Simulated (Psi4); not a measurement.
**OCS (SMILES O=C=S): B3LYP/6-31G(d) (spherical functions)**

What is the vertical ionisation energy of OCS at B3LYP/6-31G* (spherical functions)? 

The calculation is run with Psi4 1.11.

**Measured values to compare with.**

NIST CCCBDB quotes, for the gas: dipole moment 0.71 D.

The runs below are set against these values where they give the same quantity.

### 1 The structure to begin with

OCS has 3 atoms, charge 0, and is taken as a singlet. SMILES: `O=C=S`. Geometry: relaxed at PBE0-D4/def2-TZVP.

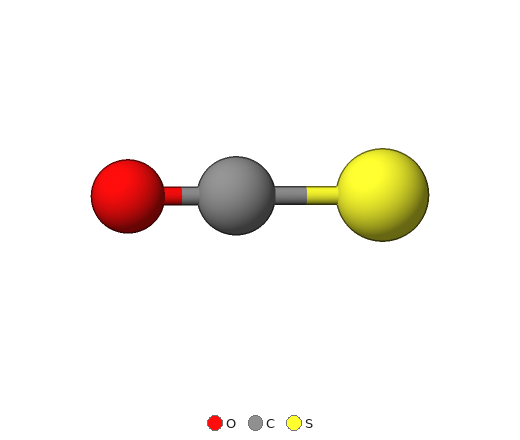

Viewed from a chosen angle; oxygen red, carbon grey, sulfur yellow.

### 2 Energy and forces at B3LYP/6-31G(d) (spherical functions)

Input file run_ase.py:

```python
import numpy as np
from ase.calculators.psi4 import Psi4
from ase import Atoms

atoms = Atoms(['O', 'C', 'S'], positions=[
    [0.921990, 0.684410, 0.582150],
    [0.096740, 0.071800, 0.061080],
    [-1.018720, -0.756210, -0.643230],
])
calc = Psi4(atoms=atoms, method='b3lyp', basis='6-31G*', memory='1600MB', num_threads=1, charge=0, multiplicity=1, label='cos')
calc.psi4.set_options({'puream': True, 'e_convergence': 1e-09, 'd_convergence': 1e-08, 'scf_type': 'pk', 'dft_radial_points': 99, 'dft_spherical_points': 590})
atoms.calc = calc

forces = atoms.get_forces()
print(f'energy: {atoms.get_potential_energy():.6f} eV')
print('forces / eV A^-1')
print(np.round(forces, 5))
```

Started as:

```console
$ python run_ase.py
```

cos.dat:

```text
[...]
  Running in c1 symmetry.
[...]
  Nuclear repulsion =   79.654995893813847
[...]
  Multiplicity = 1
[...]
  Nalpha       = 15
  Nbeta        = 15
[...]
    Number of basis functions: 46
[...]
   @RKS iter   1:  -511.44204750944431   -1.66277e-01   9.81984e-03 DIIS/ADIIS
[...]
   @RKS iter  11:  -511.53000693943784   -2.27374e-13   6.41384e-10 DIIS
[...]
    Orbital Energies [Eh]
    ---------------------
    Doubly Occupied:
       1A    -88.895633     2A    -19.240279     3A    -10.351277
       4A     -7.974124     5A     -5.938591     6A     -5.931022
       7A     -5.931022     8A     -1.150635     9A     -0.830557
      10A     -0.550952    11A     -0.481613    12A     -0.481613
      13A     -0.472304    14A     -0.304494    15A     -0.304494
[...]
  @RKS Final Energy:  -511.53000693943784
   => Energetics <=
    Nuclear Repulsion Energy =             79.6549958938138474
    One-Electron Energy =                -861.8512351936739151
    Two-Electron Energy =                 302.6679301980395849
    DFT Exchange-Correlation Energy =     -32.0016978376173427
    Empirical Dispersion Energy =           0.0000000000000000
    VV10 Nonlocal Energy =                  0.0000000000000000
    Total Energy =                       -511.5300069394378397
[...]
 Multipole Moments:
 ------------------------------------------------------------------------------------
     Multipole            Electronic (a.u.)      Nuclear  (a.u.)        Total (a.u.)
 ------------------------------------------------------------------------------------
 L = 1.  Multiply by 2.5417464519 to convert [e a0] to [Debye]
 Dipole X            :         -0.0977024           -0.0137852           -0.1114876
 Dipole Y            :         -0.0725323           -0.0102329           -0.0827651
 Dipole Z            :         -0.0616903           -0.0087041           -0.0703944
 Magnitude           :                                                    0.1556757
[...]
  -Total Gradient:
     Atom            X                  Y                   Z
    ------   -----------------  -----------------  -----------------
       1       -0.021304862272    -0.015813852613    -0.013452025229
       2        0.008730799690     0.006479012741     0.005512629088
       3        0.012573336890     0.009334300506     0.007938937911
[...]
```

On the terminal:

```text
energy: -13919.440482 eV
forces / eV A^-1
[[ 1.09554  0.81318  0.69173]
 [-0.44896 -0.33316 -0.28347]
 [-0.64655 -0.47999 -0.40824]]
```

Run time: 3.9 s. Hardware: 1 thread of Intel Xeon 6975P-C (Granite Rapids), shared host; peak memory 0.42 GiB.

### 3 The doublet cation, same level

Input file input.inp:

```
memory 1.6 GB

molecule system {
  1 2
  O      0.921990     0.684410     0.582150
  C      0.096740     0.071800     0.061080
  S     -1.018720    -0.756210    -0.643230
  symmetry c1
  no_reorient
  no_com
}

set reference uks
set puream true
set e_convergence 1e-09
set d_convergence 1e-08
set scf_type pk
set dft_radial_points 99
set dft_spherical_points 590
set maxiter 100

energy_value, wavefunction = gradient("b3lyp/6-31G*", return_wfn=True)
oeprop(wavefunction, "DIPOLE", "LOWDIN_CHARGES", "MAYER_INDICES", title="B3LYP")
```

Started as:

```console
$ psi4 -i input.inp -o input.out -n 1
```

input.out:

```text
[...]
  Running in c1 symmetry.
[...]
  Nuclear repulsion =   79.654995893813862
[...]
  Multiplicity = 2
[...]
  Nalpha       = 15
  Nbeta        = 14
[...]
    Number of basis functions: 46
[...]
   @UKS iter   1:  -511.04496782781462    2.30803e-01   8.51743e-03 DIIS/ADIIS
[...]
   @UKS iter  14:  -511.11644581193298   -5.68434e-13   1.45880e-09 DIIS
[...]
   @S^2 Observed:                7.619096131E-01
[...]
    Orbital Energies [Eh]
    ---------------------
    Alpha Occupied:
       1A    -89.257601     2A    -19.565374     3A    -10.650230
       4A     -8.330786     5A     -6.299303     6A     -6.292359
       7A     -6.282946     8A     -1.455965     9A     -1.167247
      10A     -0.846330    11A     -0.788763    12A     -0.784506
      13A     -0.772141    14A     -0.647791    15A     -0.611691
    Alpha Virtual:
      16A     -0.332500    17A     -0.317007    18A     -0.229877
      19A     -0.133120    20A      0.057848    21A      0.068628
      22A      0.087675    23A      0.247463    24A      0.252882
      25A      0.257340    26A      0.356075    27A      0.391123
[...]
  @UKS Final Energy:  -511.11644581193298
   => Energetics <=
    Nuclear Repulsion Energy =             79.6549958938138616
    One-Electron Energy =                -852.2019211392953366
    Two-Electron Energy =                 293.1455547097613703
    DFT Exchange-Correlation Energy =     -31.7150752762128647
    Empirical Dispersion Energy =           0.0000000000000000
    VV10 Nonlocal Energy =                  0.0000000000000000
    Total Energy =                       -511.1164458119329765
[...]
  -Total Gradient:
     Atom            X                  Y                   Z
    ------   -----------------  -----------------  -----------------
       1        0.004219640057     0.003133236132     0.002664346760
       2       -0.045338685442    -0.033656689401    -0.028627249246
       3        0.041118546539     0.030523082157     0.025962587486
[...]
 Multipole Moments:
 ------------------------------------------------------------------------------------
     Multipole            Electronic (a.u.)      Nuclear  (a.u.)        Total (a.u.)
 ------------------------------------------------------------------------------------
 L = 1.  Multiply by 2.5417464519 to convert [e a0] to [Debye]
 Dipole X            :         14.7975675          -15.7662874           -0.9687200
 Dipole Y            :         10.9844976          -11.7036030           -0.7191054
 Dipole Z            :          9.3434155           -9.9550772           -0.6116617
 Magnitude           :                                                    1.3526496
[...]
```

Run time: 6 s. Hardware: 1 thread of Intel Xeon 6975P-C (Granite Rapids), shared host; peak memory 0.41 GiB.

### 4 Outcome

At B3LYP/6-31G* (spherical functions):

```
                                          quantity          value
                         singlet OCS: total energy  -511.53001 Eh
                        singlet OCS: dipole moment         0.40 D
                          singlet OCS: HOMO energy       -8.29 eV
                          singlet OCS: LUMO energy       -0.76 eV
                        singlet OCS: HOMO–LUMO gap        7.52 eV
             singlet OCS: largest force on an atom     1.530 eV/Å
                      doublet cation: total energy  -511.11645 Eh
doublet cation: HOMO energy (highest over α and β)      -16.29 eV
 doublet cation: LUMO energy (lowest over α and β)      -14.21 eV
                              doublet cation: ⟨S²⟩          0.762
          doublet cation: largest force on an atom     3.255 eV/Å
vertical ionisation energy (to the doublet cation)      11.254 eV
```

**Reading.** The vertical ionisation energy comes to 11.25 eV (260 kcal/mol). The largest force (singlet OCS) is 1.53 eV/Å: the shape isn't a stationary point for this species at this level. −ε(HOMO) before ionisation, 8.29 eV, is 2.97 eV below this ionisation energy. At B3LYP/6-31G*: The measured dipole moment is 0.71 D (NIST CCCBDB); the computed value is 0.31 D (44 %) too low.
